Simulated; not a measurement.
# C$_{4}$H$_{11}$AlO: geometry relaxation

C$_{4}$H$_{11}$AlO (AlMe2(OEt)), computed with RKS r2SCAN-D4/def2-SVP.

The geometry: GFN2-xTB start. Figures and captions count atoms from 1; the log counts them from 0 in places.

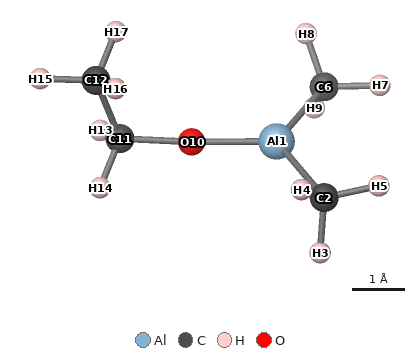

The starting structure (ball-and-stick view, seen at a tilt; atoms are numbered from 1 in the order of the input). Sticks mark near contacts.

The input:
```yaml
crystal:
  periodic: [false, false, false]
  atoms:
    - {symbol: Al, position_ang: [0.533910, 0.917460, 0.240280]}
    - {symbol: C, position_ang: [2.461520, 0.697690, 0.727520]}
    - {symbol: H, position_ang: [3.114780, 0.832630, -0.139110]}
    - {symbol: H, position_ang: [2.667260, -0.305400, 1.111490]}
    - {symbol: H, position_ang: [2.788170, 1.412720, 1.483950]}
    - {symbol: C, position_ang: [-0.590360, 2.505500, 0.703510]}
    - {symbol: H, position_ang: [-0.078540, 3.207420, 1.363340]}
    - {symbol: H, position_ang: [-1.519400, 2.208740, 1.198450]}
    - {symbol: H, position_ang: [-0.886540, 3.062460, -0.189900]}
    - {symbol: O, position_ang: [-0.175040, -0.283640, -0.648330]}
    - {symbol: C, position_ang: [-0.794180, -1.338060, -1.318580]}
    - {symbol: C, position_ang: [-1.362440, -2.354870, -0.335700]}
    - {symbol: H, position_ang: [-1.601560, -0.938490, -1.945240]}
    - {symbol: H, position_ang: [-0.060470, -1.826310, -1.972330]}
    - {symbol: H, position_ang: [-1.842140, -3.168230, -0.874120]}
    - {symbol: H, position_ang: [-0.562940, -2.756370, 0.283050]}
    - {symbol: H, position_ang: [-2.092020, -1.873250, 0.311720]}
basis:
  gaussian: {orbitals: def2-SVP}
hamiltonian: {xc: r2scan, dispersion: d4}
scf: {lower_state_search: "off"}
output: {orbitals: {seedname: orbitals}}
relax: {f_tol: 0.02, max_steps: 100}
```

Command:
```bash
dft run in.yaml --threads 4 --pin off --events-out ev --progress --plain --max-ram 4787MiB
```

What the program printed:
```
Functional definition: r2SCAN
  name "r2SCAN"
  cite "Furness, Kaplan, Ning, Perdew & Sun, J. Phys. Chem. Lett. 11, 8208 (2020) doi:10.1021/acs.jpclett.0c02405"
  cite "Furness, Kaplan, Ning, Perdew & Sun, J. Phys. Chem. Lett. 11, 9248 (2020) doi:10.1021/acs.jpclett.0c03077"
  parent r2scan
  parameter k0 = 0.174
  parameter k1 = 0.065
  parameter a1 = 4.9479
  exchange = r2scan_x(k0 = k0, k1 = k1, a1 = a1)
  correlation = r2scan_c
these checks for a lower state are left out or cut short: stability, starts, cluster_reference, orbital_swaps, neighbouring_geometries, increment
1606 factors; their error is unknown
mean field evaluation 1: about -12942.5997 eV, gradient 9.0e1 eV
mean field evaluation 2: about -12917.8902 eV, gradient 1.3e2 eV
mean field evaluation 4: about -12961.7734 eV, gradient 5.4e0 eV
mean field evaluation 8: about -12961.8522 eV, gradient 1.5e-1 eV
mean field evaluation 16: about -12961.7835 eV, gradient 2.7e-4 eV
mean field -12961.78345301 eV, -476.3367560856 hartree, gradient 2.9e-6 eV, S^2 0.000000; 0 other end points of the search recorded, 0 dependent functions left out
the calculation of the forces begins
reference -12961.78346675 eV, -476.3367565907 hartree; 28, 28 occupied and 115, 115 virtual orbitals, 1606 factors
relax step   1: F+E_penalty+E_count = -12961.86460715 eV  Δ(F+E_penalty+E_count) = +0.000e0 eV  max|allowed force component| = 1.065e0 eV/Å  Δτ_max = 0.0000 Å  (18 SCF iters, accepted)
these checks for a lower state are left out or cut short: stability, starts, cluster_reference, orbital_swaps, neighbouring_geometries, increment
1606 factors; their error is unknown
mean field -12961.84856361 eV, -476.3391488560 hartree, gradient 1.3e-6 eV, S^2 0.000000; 0 other end points of the search recorded, 0 dependent functions left out
the calculation of the forces begins
reference -12961.84857734 eV, -476.3391493608 hartree; 28, 28 occupied and 115, 115 virtual orbitals, 1606 factors
relax step   2: F+E_penalty+E_count = -12961.92988404 eV  Δ(F+E_penalty+E_count) = -6.528e-2 eV  max|allowed force component| = 5.768e-1 eV/Å  Δτ_max = 0.0436 Å  (20 SCF iters, accepted)
these checks for a lower state are left out or cut short: stability, starts, cluster_reference, orbital_swaps, neighbouring_geometries, increment
1606 factors; their error is unknown
mean field evaluation 32: about -12961.8613 eV, gradient 2.8e-1 eV
mean field -12961.86145141 eV, -476.3396224741 hartree, gradient 1.3e-6 eV, S^2 0.000000; 0 other end points of the search recorded, 0 dependent functions left out
the calculation of the forces begins
reference -12961.86146515 eV, -476.3396229791 hartree; 28, 28 occupied and 115, 115 virtual orbitals, 1606 factors
relax step   3: F+E_penalty+E_count = -12961.94282108 eV  Δ(F+E_penalty+E_count) = -1.294e-2 eV  max|allowed force component| = 1.271e-1 eV/Å  Δτ_max = 0.0195 Å  (20 SCF iters, accepted)
these checks for a lower state are left out or cut short: stability, starts, cluster_reference, orbital_swaps, neighbouring_geometries, increment
1606 factors; their error is unknown
mean field -12961.86197399 eV, -476.3396416784 hartree, gradient 1.3e-6 eV, S^2 0.000000; 0 other end points of the search recorded, 0 dependent functions left out
the calculation of the forces begins
reference -12961.86198773 eV, -476.3396421836 hartree; 28, 28 occupied and 115, 115 virtual orbitals, 1606 factors
relax step   4: F+E_penalty+E_count = -12961.94327755 eV  Δ(F+E_penalty+E_count) = -4.565e-4 eV  max|allowed force component| = 3.080e-2 eV/Å  Δτ_max = 0.0055 Å  (21 SCF iters, accepted)
these checks for a lower state are left out or cut short: stability, starts, cluster_reference, orbital_swaps, neighbouring_geometries, increment
1606 factors; their error is unknown
mean field -12961.86202523 eV, -476.3396435616 hartree, gradient 1.6e-6 eV, S^2 0.000000; 0 other end points of the search recorded, 0 dependent functions left out
the calculation of the forces begins
reference -12961.86203898 eV, -476.3396440668 hartree; 28, 28 occupied and 115, 115 virtual orbitals, 1606 factors
relax step   5: F+E_penalty+E_count = -12961.94333503 eV  Δ(F+E_penalty+E_count) = -5.748e-5 eV  max|allowed force component| = 1.161e-2 eV/Å  Δτ_max = 0.0054 Å  (13 SCF iters, accepted)
```

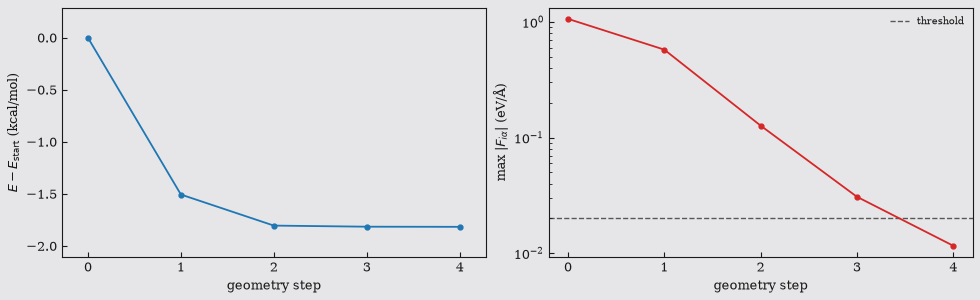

Progress of the relaxation, step by step (the first geometry is step 0 here and step 1 in the log).

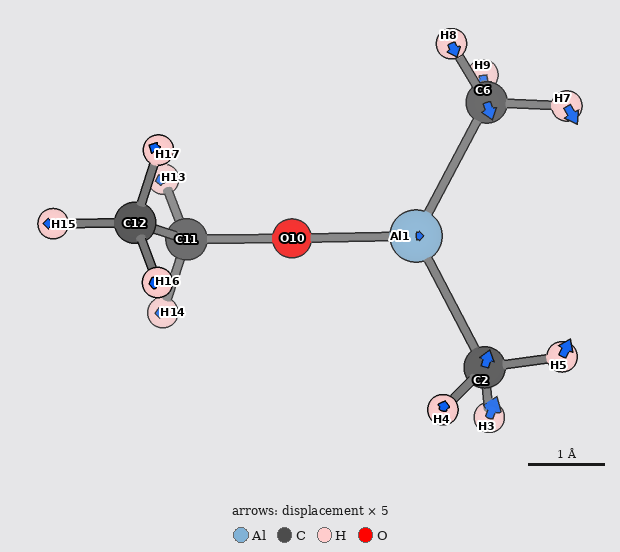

The starting structure with the displacements as blue arrows, magnified 5 times (ball-and-stick view, seen at a tilt). The two geometries are laid on each other by the best rigid fit. The atom that moves furthest after the best rigid fit is H3 (0.066 Å). By element the largest moves are H 0.066 Å, C 0.052 Å, Al 0.022 Å, O 0.012 Å. Distances before and after: Al1–C2 2.000 → 1.954 Å, Al1–O10 1.654 → 1.687 Å, C12–H15 1.087 → 1.102 Å, C11–H13 1.097 → 1.109 Å. After 4 geometry steps the energy has fallen by 1.82 kcal/mol. The largest force component goes from 1.1 to 0.012 eV/Å. (Atoms are counted from 1 in the order of the input.)

```
Total energy: -12961.94334878 eV, -476.3426321469 hartree
Atom 0 at     0.543831     0.934420     0.250714 Å, force    -0.001603    -0.003521    -0.006150 eV/Å
Atom 1 at     2.425271     0.732021     0.736783 Å, force     0.001225    -0.002557     0.001971 eV/Å
Atom 2 at     3.074620     0.885174    -0.144341 Å, force    -0.000893     0.002116    -0.000202 eV/Å
Atom 3 at     2.648272    -0.283777     1.105777 Å, force     0.000165     0.000167    -0.001362 eV/Å
Atom 4 at     2.754332     1.450693     1.505571 Å, force    -0.000443    -0.000639    -0.000482 eV/Å
Atom 5 at    -0.540294     2.493578     0.709977 Å, force    -0.000532     0.001936    -0.000873 eV/Å
Atom 6 at    -0.020094     3.207040     1.370178 Å, force    -0.000170    -0.000651    -0.000473 eV/Å
Atom 7 at    -1.479728     2.199677     1.210011 Å, force    -0.000052    -0.000139     0.000351 eV/Å
Atom 8 at    -0.841287     3.047553    -0.197201 Å, force     0.000321    -0.000829    -0.000428 eV/Å
Atom 9 at    -0.180591    -0.294294    -0.649694 Å, force     0.002128     0.004678     0.011614 eV/Å
Atom 10 at    -0.795428    -1.342581    -1.315424 Å, force     0.004239     0.006889    -0.002699 eV/Å
Atom 11 at    -1.368671    -2.363016    -0.345263 Å, force    -0.002936    -0.005002     0.001625 eV/Å
Atom 12 at    -1.607431    -0.955401    -1.964361 Å, force    -0.000849    -0.001516    -0.001316 eV/Å
Atom 13 at    -0.068675    -1.842380    -1.987952 Å, force    -0.000936    -0.001489    -0.001265 eV/Å
Atom 14 at    -1.855144    -3.191147    -0.885426 Å, force     0.000268     0.000440    -0.000215 eV/Å
Atom 15 at    -0.571665    -2.784689     0.288104 Å, force     0.000027     0.000078    -0.000039 eV/Å
Atom 16 at    -2.117307    -1.892870     0.312547 Å, force     0.000040     0.000041    -0.000057 eV/Å
Dipole moment:    -0.040836    -0.070232    -0.027369 e Å
Checks for a lower state left out: stability, starts, cluster_reference, orbital_swaps, neighbouring_geometries, increment
```

Trajectory as extended XYZ (Å, eV, eV/Å), 5 frames, from step=1 to step=5:
```
17
Properties=species:S:1:pos:R:3:forces:R:3 step=1 energy=-12961.86461
Al    0.5339    0.9175    0.2403    0.6238   1.0646   0.6850
C     2.4615    0.6977    0.7275   -0.8889   0.1255  -0.1396
H     3.1148    0.8326   -0.1391    0.1637   0.0526  -0.3328
H     2.6673   -0.3054    1.1115    0.0179  -0.3255   0.1038
H     2.7882    1.4127    1.4840    0.1100   0.2783   0.2838
C    -0.5904    2.5055    0.7035    0.5578  -0.7004  -0.1423
H    -0.0785    3.2074    1.3633    0.2031   0.2559   0.2483
H    -1.5194    2.2087    1.1985   -0.2829  -0.1432   0.1467
H    -0.8865    3.0625   -0.1899   -0.0702   0.1355  -0.3318
O    -0.1750   -0.2836   -0.6483   -0.4876  -0.8366  -0.5550
C    -0.7942   -1.3381   -1.3186    0.1373   0.2190   0.6537
C    -1.3624   -2.3549   -0.3357    0.2786   0.5008  -0.4490
H    -1.6016   -0.9385   -1.9452   -0.2198   0.0340  -0.2747
H    -0.0605   -1.8263   -1.9723    0.1339  -0.1673  -0.2811
H    -1.8421   -3.1682   -0.8741   -0.2416  -0.4116  -0.1685
H    -0.5629   -2.7564    0.2831    0.3104  -0.2290   0.2712
H    -2.0920   -1.8733    0.3117   -0.3455   0.1472   0.2821
17
Properties=species:S:1:pos:R:3:forces:R:3 step=2 energy=-12961.92988
Al    0.5397    0.9277    0.2350    0.3386   0.5768   0.4440
C     2.4356    0.7252    0.7352   -0.3541   0.0192  -0.0725
H     3.0830    0.8617   -0.1457    0.0786   0.0011  -0.0717
H     2.6370   -0.2877    1.1168    0.0445  -0.0766   0.0171
H     2.7651    1.4467    1.4969    0.0192   0.0622   0.0533
C    -0.5528    2.4979    0.7110    0.2013  -0.2884  -0.0828
H    -0.0366    3.2066    1.3747    0.0467   0.0504   0.0471
H    -1.4864    2.1901    1.2075   -0.0878  -0.0042   0.0288
H    -0.8497    3.0492   -0.1952   -0.0506   0.0621  -0.0674
O    -0.1771   -0.2876   -0.6538   -0.3075  -0.5254  -0.3412
C    -0.7961   -1.3424   -1.3191    0.0883   0.1477   0.2753
C    -1.3659   -2.3604   -0.3408    0.1129   0.2007  -0.1624
H    -1.6064   -0.9498   -1.9589   -0.0814   0.0055  -0.0978
H    -0.0666   -1.8368   -1.9849    0.0439  -0.0660  -0.0997
H    -1.8515   -3.1850   -0.8780   -0.0684  -0.1171  -0.0423
H    -0.5646   -2.7726    0.2859    0.0762  -0.0746   0.0848
H    -2.1066   -1.8826    0.3134   -0.1004   0.0267   0.0874
17
Properties=species:S:1:pos:R:3:forces:R:3 step=3 energy=-12961.94282
Al    0.5430    0.9334    0.2500    0.0365   0.0604   0.0208
C     2.4241    0.7320    0.7358   -0.0093  -0.0230  -0.0019
H     3.0740    0.8757   -0.1469   -0.0041   0.0031   0.0159
H     2.6412   -0.2826    1.1131    0.0093   0.0219  -0.0028
H     2.7507    1.4567    1.4998    0.0171  -0.0055   0.0000
C    -0.5403    2.4921    0.7105   -0.0096  -0.0135  -0.0091
H    -0.0178    3.2016    1.3729   -0.0133   0.0101   0.0013
H    -1.4797    2.1941    1.2091    0.0096   0.0179  -0.0013
H    -0.8406    3.0475   -0.1966    0.0043  -0.0035   0.0182
O    -0.1794   -0.2919   -0.6507   -0.0755  -0.1271  -0.0853
C    -0.7955   -1.3423   -1.3178    0.0446   0.0749   0.0706
C    -1.3669   -2.3610   -0.3441   -0.0058  -0.0091  -0.0154
H    -1.6074   -0.9534   -1.9656   -0.0026  -0.0085  -0.0004
H    -0.0677   -1.8405   -1.9900   -0.0059  -0.0067  -0.0007
H    -1.8544   -3.1903   -0.8823    0.0044   0.0071   0.0083
H    -0.5683   -2.7817    0.2886   -0.0122   0.0079  -0.0092
H    -2.1150   -1.8893    0.3140    0.0125  -0.0066  -0.0093
17
Properties=species:S:1:pos:R:3:forces:R:3 step=4 energy=-12961.94328
Al    0.5442    0.9353    0.2487   -0.0047  -0.0088   0.0012
C     2.4251    0.7328    0.7369   -0.0013  -0.0063   0.0002
H     3.0749    0.8807   -0.1447    0.0029   0.0029   0.0002
H     2.6460   -0.2820    1.1104    0.0006   0.0027  -0.0019
H     2.7545    1.4542    1.5030   -0.0002  -0.0014  -0.0026
C    -0.5399    2.4936    0.7108   -0.0024  -0.0015  -0.0036
H    -0.0196    3.2060    1.3720   -0.0013  -0.0009  -0.0020
H    -1.4793    2.1985    1.2102    0.0021   0.0013  -0.0004
H    -0.8409    3.0484   -0.1959   -0.0008   0.0027   0.0003
O    -0.1804   -0.2938   -0.6512   -0.0086  -0.0137   0.0032
C    -0.7959   -1.3432   -1.3164    0.0182   0.0308   0.0052
C    -1.3685   -2.3632   -0.3455   -0.0031  -0.0054   0.0037
H    -1.6080   -0.9557   -1.9649   -0.0019  -0.0039  -0.0018
H    -0.0690   -1.8426   -1.9889   -0.0026  -0.0036  -0.0017
H    -1.8555   -3.1920   -0.8845    0.0038   0.0065   0.0003
H    -0.5709   -2.7844    0.2876   -0.0029   0.0008  -0.0001
H    -2.1168   -1.8925    0.3125    0.0021  -0.0021  -0.0003
17
Properties=species:S:1:pos:R:3:forces:R:3 step=5 energy=-12961.94333
Al    0.5438    0.9344    0.2507   -0.0016  -0.0035  -0.0062
C     2.4253    0.7320    0.7368    0.0012  -0.0026   0.0020
H     3.0746    0.8852   -0.1443   -0.0009   0.0021  -0.0002
H     2.6483   -0.2838    1.1058    0.0002   0.0002  -0.0014
H     2.7543    1.4507    1.5056   -0.0004  -0.0006  -0.0005
C    -0.5403    2.4936    0.7100   -0.0005   0.0019  -0.0009
H    -0.0201    3.2070    1.3702   -0.0002  -0.0007  -0.0005
H    -1.4797    2.1997    1.2100   -0.0001  -0.0001   0.0004
H    -0.8413    3.0476   -0.1972    0.0003  -0.0008  -0.0004
O    -0.1806   -0.2943   -0.6497    0.0021   0.0047   0.0116
C    -0.7954   -1.3426   -1.3154    0.0042   0.0069  -0.0027
C    -1.3687   -2.3630   -0.3453   -0.0029  -0.0050   0.0016
H    -1.6074   -0.9554   -1.9644   -0.0008  -0.0015  -0.0013
H    -0.0687   -1.8424   -1.9880   -0.0009  -0.0015  -0.0013
H    -1.8551   -3.1911   -0.8854    0.0003   0.0004  -0.0002
H    -0.5717   -2.7847    0.2881    0.0000   0.0001   0.0000
H    -2.1173   -1.8929    0.3125    0.0000   0.0000  -0.0001
```

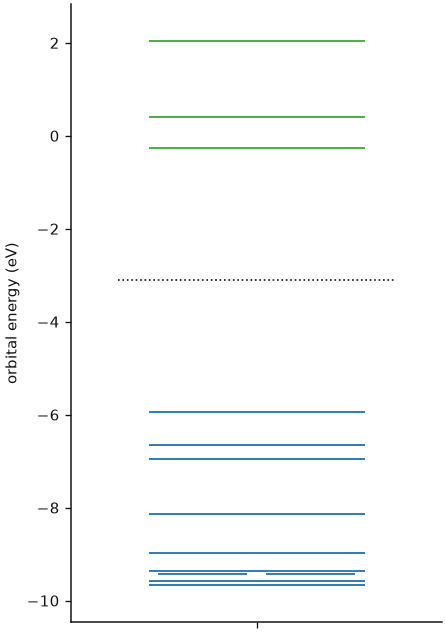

Orbital energies near the frontier; the dotted line parts filled from empty levels, and levels within 0.02 eV of each other stand side by side. Highest filled −5.94 eV, lowest empty −0.26 eV, 5.68 eV apart.

Summary:

```csv
quantity,value
outcome,converged
total energy,−12961.9433 eV
mean-field energy,−12961.8620 eV
dispersion energy,−0.0813 eV
HOMO,−5.94 eV
LUMO,−0.26 eV
largest force (length of the vector) at the end,0.013 eV/Å
dipole moment,0.41 D
hardware,"4 threads of Arm Neoverse V2, 23 GiB of memory available, shared host"
wall time,11 s (CPU time 38 s)
peak memory,0.19 GiB
```
